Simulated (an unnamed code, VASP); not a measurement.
**Cross-check of GaN between VASP and the unnamed code**

Aim: how closely do two programs agree when they are given the same cell, functional and k mesh? The cell comes out of the VASP series on this material, whose earlier steps may have relaxed, scaled or displaced it; both programs get it as it stands.

Main program and level: unnamed code; plane waves, with VASP 6.6.1 beside it; single point at PBEsol, single point at PBEsol, spin-orbit coupling and band structure at PBEsol.

## (1) The starting structure

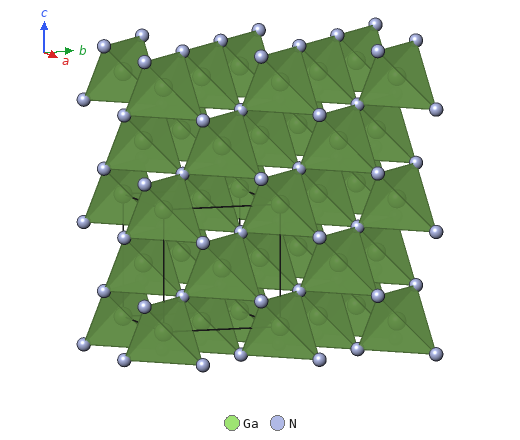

The starting structure, seen slightly off an axis (gallium green, nitrogen light blue). 1×2×2 cells are drawn. This picture shows the conventional cell, with its axes. Some periodic images of atoms are drawn too.

## (2) the unnamed code: single point, PBEsol

The unnamed code runs on its default PAW (the set named soft_2) files.

With cell and atoms fixed, the geometry can't cause a difference; cores, projectors, grids and the points listed under the comparison can.

File input.yaml:

```yaml
crystal:
  lattice:
    - [0.0, 2.253501, 2.253501]
    - [2.253501, 0.0, 2.253501]
    - [2.253501, 2.253501, 0.0]
  atoms:
    - { symbol: Ga, position: [0.0, 0.0, 0.0] }
    - { symbol: "N", position: [0.25, 0.25, 0.25] }
hamiltonian:
  xc: pbesol
  pseudopotentials: { kind: paw }
kpoints:
  mp_grid: { grid: [10, 10, 10] }
scf:
  occupations: { method: gaussian, width: 0.02 }
  n_extra_bands: 4
output:
  forces: true
  stress: true
  eigenvalues: true
```

Started as:

```sh
$ dft run input.yaml --threads 2 --pin off --max-ram 4608MiB --backend cpu --events-out ev --progress --plain --runs-dir out
```

Numbers of over 12 decimals in the logs are rounded to 6 here.

Output:

```text
scf.n_extra_bands = 4 over 9 filled bands (N_el = 18.0): the run solves 13 bands
Engine: dft, x86_64-unknown-linux-gnu
Pseudopotentials: kind: paw
Pseudopotential: Ga, paw, valence charge 13, recommended cutoff 420 eV (normal), Ga.paw
Pseudopotential: N, paw, valence charge 5, recommended cutoff 420 eV (normal), N.paw
Functional definition: PBEsol
  exchange = pbesol_x
  correlation = pbesol_c
Crystal: 2 atoms, lattice volume = 22.888 Å³
Basis set: ecut = 420 eV, 459 PW (Γ), exchange–correlation on 48×48×48 points (8 copies of the dense FFT grid, shifted against one another)
Bands: 13, of which v1, the nominal top of the filled ones, is band 9 counted from 1 (8 counted from 0)
Symmetry: 24 space group operations
Space group: F-43m (ITA 216), of the structure as read, at distance tolerance 2.8e-5 Å
k-points: 47 of 1000 (time reversal used)
Non-local potential: Ga, projectors of the file, l = 0: 2, l = 1: 2, l = 2: 3, l = 3: 1
Non-local potential: N, projectors of the file, l = 0: 2, l = 1: 2, l = 2: 1
PAW form: soft (Blöchl's): semilocal exchange-correlation on the pseudo side does not see the compensation charge
PAW frozen core: Ga, regenerated for the run's functional, and the local potential with it (the file was generated under x = pbe(κ = 0.804, μ = 0.219515), c = pbe(β = 0.066725))
PAW frozen core: N, regenerated for the run's functional, and the local potential with it (the file was generated under x = pbe(κ = 0.804, μ = 0.219515), c = pbe(β = 0.066725))
PAW one-centre angular grid: Ga, 590 points (default); XC on 64 Gauss nodes
PAW one-centre angular grid: N, 110 points (default); XC on 64 Gauss nodes
Initial density: superposition of atomic densities (neutral atoms: chi_scale 0, normalization atom), corrected by the library's trained network
Initial wavefunctions: pseudopotential atomic-orbital guess
Functional: x = pbesol(κ = 0.804, μ = 0.123457), c = pbesol(β = 0.046)
SCF iter   1: F=—  HF=-4122.844167 eV  |F-HF|=—  |Δ(HF+E_count)|=         —  Δρ=1.23e-2  dr2=3.37e-2  ethr=1.77e-3  ⟨swp⟩=4.9  Hψ=3269  notcnv=0
preconditioner: auto → none  [insulator: Δε(μ)=1.570 eV  Ē_g=18.624 eV  σ=0.020 eV  W_gap=1.00  n_scr=8 (ndim 8)  ℏωp=32.9 eV  f_vac=0.001  D(μ)=0.00/eV (n_scr^D=0)  ε∞_Penn≈4.1]
SCF iter   2: F=—  HF=-4122.835727 eV  |F-HF|=—  |Δ(HF+E_count)|=   8.44e-3  Δρ=4.09e-3  dr2=4.34e-3  ethr=1.87e-4  ⟨swp⟩=2.0  Hψ=1171  notcnv=0
SCF iter   3: F=—  HF=-4122.834644 eV  |F-HF|=—  |Δ(HF+E_count)|=   1.08e-3  Δρ=1.03e-3  dr2=1.01e-4  ethr=2.41e-5  ⟨swp⟩=2.5  Hψ=1078  notcnv=0
SCF iter   4: F=—  HF=-4122.834558 eV  |F-HF|=—  |Δ(HF+E_count)|=   8.58e-5  Δρ=3.23e-4  dr2=7.99e-6  ethr=5.62e-7  ⟨swp⟩=2.1  Hψ=977  notcnv=0
SCF iter   5: F=—  HF=-4122.834565 eV  |F-HF|=—  |Δ(HF+E_count)|=   7.19e-6  Δρ=2.69e-5  dr2=1.15e-7  ethr=4.44e-8  ⟨swp⟩=2.0  Hψ=970  notcnv=0
SCF iter   6: F=-4122.834565 eV  HF=-4122.834565 eV  |F-HF|=5.22e-10  |Δ(HF+E_count)|=   1.90e-8  Δρ=3.81e-6  dr2=1.30e-9  ethr=5.56e-10  ⟨swp⟩=4.1  Hψ=1930  notcnv=0
SCF 1 converged in 6 iterations: F = -4122.834565 eV  dr2 = 1.30e-9
  greatest PAW one-centre occupation: 0.995 electrons in one spin orbital (limit 2), on the Ga atom at site 0 (counted from 0), in its partial waves of l = 2
SCF converged after 6 iterations
Free energy (F): -4122.834565 eV
Harris-Foulkes:  -4122.834565 eV  (|F-HF|=5.22e-10)
Internal energy: -4122.834565 eV  (E = F + TS)
E sigma→0 (E₀):  -4122.834565 eV
Fermi energy:    10.341925 eV
--- Per-component energies (eV) ---
  E_band       = -8.216469
  E_kinetic    = 246.426424
  E_local      = -1949.944517  (includes V_loc(G=0)·N_el)
  E_nonlocal   = 475.410127
  E_hartree    = 895.321235
  E_xc         = -127.612413
  E_vxc        = -133.757782  (∫ρ·V_xc dr)
  E_paw        = -2075.891950  (= ΣΔE_a)
  E_vpaw       = -436.993610  (= ΣTr[D̂ρ^β])
  E_aug_tail   = 0.000130  (compensation charges beyond the density's cutoff)
  E_ewald      = -1587.434678
  E_core_change = 0.891077  (= ΣΔE_core)
  E_smearing   = -0.000000  (= −TS)
  E_closure    = -0.000000  (closes the sum)
  Σ components = -4122.834565   (vs F -4122.834565, Δ=0.00e0)
--- Forces (eV/Å), atoms counted from 1 ---
  atom   1  Ga     0.00000000     0.00000000     0.00000000
  atom   2  N     -0.00000000     0.00000000     0.00000000
  max |Σ_I F_I| component: 3.93e-17 eV/Å
--- Stress (GPa, compression-positive) ---
       -1.108630       0.000000      -0.000000
        0.000000      -1.108630       0.000000
       -0.000000       0.000000      -1.108630
  P = ⅓ Tr σ = -1.1086 GPa (-11.086 kbar)
--- Band table (eV; the first three rows and the last of 47) ---
  k-point 0: bands = [... 5 lower, -3.6508, 9.5095, 9.5095, 9.5095, 11.1741, 19.7113, 19.7113, 19.7113]
  k-point 1: bands = [... 5 lower, -3.6521, 8.3962, 9.4022, 9.4022, 12.0397, 19.2089, 19.8759, 19.8759]
  k-point 2: bands = [... 5 lower, -3.6510, 6.5749, 9.1364, 9.1364, 13.1113, 18.4291, 20.1389, 20.1389]
  k-point 46: bands = [... 5 lower, -1.6678, 3.7102, 5.8705, 5.8948, 15.2283, 17.6578, 20.1291, 20.5298]
```

The job ended after 0.5 s (2 threads of AMD EPYC 9R14 (Zen 4), shared host; peak memory 0.36 GiB).

The run ends at a pressure of -1.11 GPa.

## (3) VASP: single point, PBEsol

The same cell, functional, mesh and smearing now go to VASP, with its own data sets and cutoff.

Lines of VASP's logs that name or quote its potential files are left out.

File INCAR:

```
SYSTEM = GaN
PREC = Accurate
ENCUT = 520
EDIFF = 1E-08
NELM = 100
ISMEAR = 0
SIGMA = 0.02
LREAL = .FALSE.
ALGO = Normal
GGA = PS
NBANDS = 15
LORBIT = 11
LWAVE = .FALSE.
LCHARG = .FALSE.
KPAR = 4
```

File POSCAR:

```
GaN
1.0
    0.0000000000      2.2535010000      2.2535010000
    2.2535010000      0.0000000000      2.2535010000
    2.2535010000      2.2535010000      0.0000000000
Ga N
1 1
Direct
    0.0000000000      0.0000000000      0.0000000000
    0.2500000000      0.2500000000      0.2500000000
```

File KPOINTS:

```
Automatic mesh
0
Gamma
10 10 10
0 0 0
```

File KPOINTS_OPT:

```
points round the band edges
26
Reciprocal
  0.0000000000   0.0000000000   0.0000000000 1
  0.0000000000   0.0000000000   0.0000000000 1
  0.0000000000  -0.0028692466  -0.0028692466 1
  0.0000000000   0.0028692466   0.0028692466 1
 -0.0028692466  -0.0000000000  -0.0028692466 1
  0.0028692466   0.0000000000   0.0028692466 1
 -0.0028692466  -0.0028692466  -0.0000000000 1
  0.0028692466   0.0028692466   0.0000000000 1
  0.0000000000  -0.0107596747  -0.0107596747 1
  0.0000000000   0.0107596747   0.0107596747 1
 -0.0107596747  -0.0000000000  -0.0107596747 1
  0.0107596747   0.0000000000   0.0107596747 1
 -0.0107596747  -0.0107596747  -0.0000000000 1
  0.0107596747   0.0107596747   0.0000000000 1
  0.0000000000  -0.0028692466  -0.0028692466 1
  0.0000000000   0.0028692466   0.0028692466 1
 -0.0028692466  -0.0000000000  -0.0028692466 1
  0.0028692466   0.0000000000   0.0028692466 1
 -0.0028692466  -0.0028692466  -0.0000000000 1
  0.0028692466   0.0028692466   0.0000000000 1
  0.0000000000  -0.0107596747  -0.0107596747 1
  0.0000000000   0.0107596747   0.0107596747 1
 -0.0107596747  -0.0000000000  -0.0107596747 1
  0.0107596747   0.0000000000   0.0107596747 1
 -0.0107596747  -0.0107596747  -0.0000000000 1
  0.0107596747   0.0107596747   0.0000000000 1
```

The projector-augmented-wave data sets are Ga_d and N (PBE family, release 64).

Started as:

```sh
$ mpirun -np 4 vasp_std
```

Output:

```text
[banner, memory and clock lines left out]
running    4 mpi-ranks, on    1 nodes
 distrk:  each k-point on    1 cores,    4 groups
 distr:  one band on    1 cores,    1 groups

 POSCAR found type information on POSCAR GaN
 POSCAR found :  2 types and       2 ions
|                                                                             |
|               ----> ADVICE to this user running VASP <----                  |
|                                                                             |
|     You enforced a specific xc type in the INCAR file but a different       |
|     [... a line on the potential file left out ...]
|     I HOPE YOU KNOW WHAT YOU ARE DOING!                                     |
|                                                                             |

 LDA part: xc-table for (Slater+PW92), standard interpolation
 POSCAR, INCAR and KPOINTS ok, starting setup
 FFT: planning ... GRIDC
 FFT: planning ... GRID_SOFT
 FFT: planning ... GRID
 WAVECAR not read
 entering main loop
       N       E                     dE             d eps       ncg     rms          rms(c)
DAV:   1     0.818235370539E+02    0.81824E+02   -0.95356E+03  1552   0.216E+03
DAV:   2    -0.914851506935E+01   -0.90972E+02   -0.84809E+02  1641   0.331E+02
DAV:   3    -0.148600033247E+02   -0.57115E+01   -0.56888E+01  1599   0.743E+01
DAV:   4    -0.149274072864E+02   -0.67404E-01   -0.67396E-01  1754   0.868E+00
DAV:   5    -0.149284065390E+02   -0.99925E-03   -0.99925E-03  1691   0.947E-01    0.720E+00
DAV:   6    -0.131554605243E+02    0.17729E+01   -0.45003E+00  2122   0.418E+01    0.266E+00
DAV:   7    -0.131439700123E+02    0.11491E-01   -0.27101E-01  1550   0.610E+00    0.171E+00
DAV:   8    -0.131272103185E+02    0.16760E-01   -0.55540E-02  1753   0.278E+00    0.720E-01
DAV:   9    -0.131236477876E+02    0.35625E-02   -0.12609E-02  2089   0.244E+00    0.181E-01
DAV:  10    -0.131237894120E+02   -0.14162E-03   -0.12588E-03  1701   0.502E-01    0.100E-01
DAV:  11    -0.131237467854E+02    0.42627E-04   -0.14851E-04  2101   0.210E-01    0.555E-03
DAV:  12    -0.131237487411E+02   -0.19557E-05   -0.14114E-05  1648   0.427E-02    0.199E-03
DAV:  13    -0.131237487321E+02    0.90540E-08   -0.41071E-07  1802   0.726E-03    0.699E-04
DAV:  14    -0.131237487141E+02    0.17943E-07   -0.86734E-09  1268   0.903E-04    0.149E-04
DAV:  15    -0.131237487141E+02   -0.81855E-11   -0.88036E-10   929   0.403E-04
   1 F= -.13123749E+02 E0= -.13123749E+02  d E =-.252074E-15
 Start KPOINTS_OPT (optional k-point list driver)
k-point batch [1-26\26]
       N       E                     dE             ncg
DAV:   1     0.121169651617E+04    0.29683E+03      836
DAV:   2    -0.117026799249E+04   -0.23820E+04      850
DAV:   3    -0.134937237074E+04   -0.17910E+03      850
DAV:   4    -0.135185501344E+04   -0.24826E+01     1084
DAV:   5    -0.135187847160E+04   -0.23458E-01      920
DAV:   6    -0.135187912635E+04   -0.65475E-03     1229
DAV:   7    -0.135187913378E+04   -0.74305E-05     1018
DAV:   8    -0.135187913412E+04   -0.34087E-06     1012
DAV:   9    -0.135187913414E+04   -0.16207E-07      871
DAV:  10    -0.135187913414E+04   -0.23340E-08      929
```

OUTCAR, selected parts (step 3):

```text
ion  position               nearest neighbor table
   1  0.000  0.000  0.000-   2 1.95   2 1.95   2 1.95   2 1.95
   2  0.250  0.250  0.250-   1 1.95   1 1.95   1 1.95   1 1.95

  LATTYP: Found a face centered cubic cell.
 ALAT       =     4.5070020000

 Subroutine GETGRP returns: Found 24 space group operations
 (whereof 24 operations were pure point group operations)

The static configuration has the point symmetry T_d .

 Found     47 irreducible k-points:

   k-points           NKPTS =     47   k-points in BZ     NKDIM =     47   number of bands    NBANDS=     15

   dimension x,y,z NGX =    24 NGY =   24 NGZ =   24
   dimension x,y,z NGXF=    48 NGYF=   48 NGZF=   48

   ENCUT  =  520.0 eV  38.22 Ry    6.18 a.u.   5.93  5.93  5.93*2*pi/ulx,y,z

   NELECT =      18.0000    total number of electrons

 k-points in reciprocal lattice and weights: Automatic mesh
   0.00000000  0.00000000  0.00000000       0.001
   0.10000000  0.00000000  0.00000000       0.008
   0.20000000  0.00000000  0.00000000       0.008
   0.30000000  0.00000000  0.00000000       0.008
   0.40000000  0.00000000  0.00000000       0.008
   0.50000000  0.00000000  0.00000000       0.004
   0.10000000  0.10000000  0.00000000       0.006
   0.20000000  0.10000000  0.00000000       0.024
   0.30000000  0.10000000  0.00000000       0.024
[...]
-0.30000000  0.40000000  0.20000000       0.024
  -0.30000000  0.50000000  0.20000000       0.012

 average (electrostatic) potential at core
       1 -63.3394       2 -62.1902

 E-fermi :   5.2489

 k-point     1 :       0.0000    0.0000    0.0000
  band No.  band energies     occupation
    ...
      5      -7.9276      2.00000
      6      -7.9276      2.00000
      7       5.1477      2.00000
      8       5.1477      2.00000
      9       5.1477      2.00000
     10       6.8316      0.00000
     11      15.3519      0.00000
     12      15.3519      0.00000
     13      15.3519      0.00000
     14      22.5341      0.00000
    ...

 k-point     2 :       0.1000    0.0000    0.0000
  band No.  band energies     occupation
    ...
      5      -7.9289      2.00000
      6      -7.9289      2.00000
      7       4.0383      2.00000
      8       5.0396      2.00000
      9       5.0396      2.00000
     10       7.6931      0.00000
     11      14.8490      0.00000
     12      15.5174      0.00000
     13      15.5175      0.00000
     14      22.5117      0.00000
    ...

 k-point     3 :       0.2000    0.0000    0.0000
  band No.  band energies     occupation
    ...
      5      -7.9277      2.00000
      6      -7.9277      2.00000
      7       2.2181      2.00000
      8       4.7743      2.00000
      9       4.7743      2.00000
     10       8.7640      0.00000
     11      14.0703      0.00000
     12      15.7842      0.00000
     13      15.7842      0.00000
     14      21.3961      0.00000
    ...

  Total       -0.2011194     -0.2011194     -0.2011194     -0.0000000     -0.0000000     -0.0000000
  in kB      -14.0786609    -14.0786609    -14.0786609     -0.0000000     -0.0000000     -0.0000000
  external PRESSURE =     -14.0786609 kB  Pullay stress =       0.0000000 kB

  energy-cutoff  :      520.00
  volume of cell :       22.89
      direct lattice vectors                 reciprocal lattice vectors
     0.000000000  2.253501000  2.253501000    -0.221876982  0.221876982  0.221876982
     2.253501000  0.000000000  2.253501000     0.221876982 -0.221876982  0.221876982
     2.253501000  2.253501000  0.000000000     0.221876982  0.221876982 -0.221876982

 POSITION                                       TOTAL-FORCE (eV/Angst)
 -----------------------------------------------------------------------------------
      0.00000      0.00000      0.00000        -0.000000     -0.000000     -0.000000
      1.12675      1.12675      1.12675         0.000000      0.000000      0.000000
 -----------------------------------------------------------------------------------
    total drift:                                0.000001      0.000001      0.000001

  FREE ENERGIE OF THE ION-ELECTRON SYSTEM (eV)
  ---------------------------------------------------
  free  energy   TOTEN  =       -13.1237487141 eV

  energy  without entropy=      -13.1237487141  energy(sigma->0) =      -13.12374871

 total charge
# of ion       s       p       d       tot
------------------------------------------
    1        0.792   0.905  10.179  11.875
    2        1.218   2.503   0.000   3.720
--------------------------------------------------
tot          2.010   3.407  10.179  15.595

[... 3 further parts left out ...]
```

The run ends at a pressure of -1.41 GPa.

## (4) Side by side

Known differences besides the PAW data sets themselves: the cutoff is 420 eV in the unnamed code and 520 eV in VASP; the unnamed code makes its cores anew for this functional, VASP keeps those of its PBE data sets; VASP leaves aspherical gradient terms in its spheres out (LASPH is not set), the unnamed code keeps them. Total energies have different zeros and are not compared.

The two programs side by side:

```csv
quantity,unnamed code,VASP,difference
pressure (GPa),-1.11,-1.41,+0.30
gap on the k mesh (eV),1.665,1.684,-0.019
```

The unnamed code's pressure holds a Pulay correction of 0.52 GPa; VASP's holds none.

## (5) VASP: single point, PBEsol, spin-orbit coupling

A single point gives forces, pressure and levels at one fixed geometry, so differences don't come from the geometry; what else differs is listed under the comparison.

Edit INCAR of step 3 so:

```diff
@@ -10,3 +10,8 @@
 GGA = PS
-NBANDS = 15
+LNONCOLLINEAR = .TRUE.
+MAGMOM = 0 0 0 0 0 0
+NBANDS = 30
+GGA_COMPAT = .FALSE.
+LASPH = .TRUE.
+LSORBIT = .TRUE.
 LORBIT = 11
```

POSCAR is that of step 3.

KPOINTS is that of step 3.

KPOINTS_OPT is that of step 3.

Started as:

```sh
$ mpirun -np 4 vasp_ncl
```

Output:

```text
[banner, memory and clock lines left out]
running    4 mpi-ranks, on    1 nodes
[...]
[... a notice as in an earlier step ...]

 LDA part: xc-table for (Slater+PW92), standard interpolation
 POSCAR, INCAR and KPOINTS ok, starting setup
[...]
entering main loop
       N       E                     dE             d eps       ncg     rms          rms(c)
DAV:   1     0.139959279175E+03    0.13996E+03   -0.86735E+03  5412   0.220E+03
DAV:   2     0.421732222207E+01   -0.13574E+03   -0.12532E+03  4574   0.483E+02
DAV:   3    -0.143045278305E+02   -0.18522E+02   -0.18211E+02  4978   0.131E+02
DAV:   4    -0.149207512274E+02   -0.61622E+00   -0.61489E+00  4988   0.262E+01
[...]
DAV:  16    -0.131274121990E+02   -0.44495E-07   -0.50882E-08  5932   0.229E-03    0.775E-04
DAV:  17    -0.131274121576E+02    0.41452E-07   -0.11492E-08  4426   0.208E-03    0.252E-04
DAV:  18    -0.131274121527E+02    0.48158E-08   -0.31124E-09  2664   0.519E-04
   1 F= -.13127412E+02 E0= -.13127412E+02  d E =-.266834E-19  mag=    -0.0000     0.0000     0.0000
 Start KPOINTS_OPT (optional k-point list driver)
k-point batch [1-26\26]
       N       E                     dE             ncg
DAV:   1     0.213681306991E+04    0.19704E+04     1884
DAV:   2    -0.128780962101E+04   -0.34246E+04     1670
DAV:   3    -0.174423128384E+04   -0.45642E+03     1812
DAV:   4    -0.176109644725E+04   -0.16865E+02     1888
[...]
DAV:   8    -0.176145070327E+04   -0.53098E-05     2238
DAV:   9    -0.176145070337E+04   -0.10040E-06     1460
DAV:  10    -0.176145070338E+04   -0.96634E-08     1246
```

Hardware: 4 MPI ranks of AMD EPYC 7R43 (Zen 3), shared host.

OUTCAR, selected parts (step 5):

```text
  Total       -0.1905084     -0.1905084     -0.1905084      0.0000000      0.0000000     -0.0000000
  in kB      -13.3358758    -13.3358758    -13.3358758      0.0000000      0.0000000     -0.0000000
  external PRESSURE =     -13.3358758 kB  Pullay stress =       0.0000000 kB

 POSITION                                       TOTAL-FORCE (eV/Angst)
 -----------------------------------------------------------------------------------
      0.00000      0.00000      0.00000        -0.000000      0.000000     -0.000000
      1.12675      1.12675      1.12675         0.000000     -0.000000      0.000000
 -----------------------------------------------------------------------------------
    total drift:                                0.000002      0.000002      0.000002

  FREE ENERGIE OF THE ION-ELECTRON SYSTEM (eV)
  ---------------------------------------------------
  free  energy   TOTEN  =       -13.1274121527 eV

  energy  without entropy=      -13.1274121527  energy(sigma->0) =      -13.12741215

 magnetization (x)
# of ion       s       p       d       tot
------------------------------------------
    1       -0.000  -0.000  -0.000  -0.000
    2       -0.000  -0.000   0.000  -0.000
--------------------------------------------------
tot         -0.000  -0.000  -0.000  -0.000

 magnetization (y)
# of ion       s       p       d       tot
------------------------------------------
    1        0.000   0.000  -0.000  -0.000
    2       -0.000   0.000   0.000   0.000
--------------------------------------------------
tot         -0.000   0.000  -0.000   0.000

 magnetization (z)
# of ion       s       p       d       tot
------------------------------------------
    1       -0.000  -0.000   0.000  -0.000
    2       -0.000  -0.000   0.000  -0.000
--------------------------------------------------
tot         -0.000  -0.000   0.000  -0.000

[... 1 part as in an earlier step ...]

[... 2 further parts left out ...]
[key lines of the parts left out:]
E-fermi :   5.2696
```

The run ends at a pressure of -1.33 GPa.

(Part 1 of 2 ends here.)

[Lines on the potential files, build, host, timing and source positions are cut from VASP's logs without a mark.]

[Logs are printed without paths, hosts, clocks, repeated set-up lines and the standing remarks that a program may print on its own settings, such as how far it seeks lower states.]

[Hosts, paths, dates, database ids (printed as entryN), source tags and the programs' standing remarks are cut or masked in the printed files.]
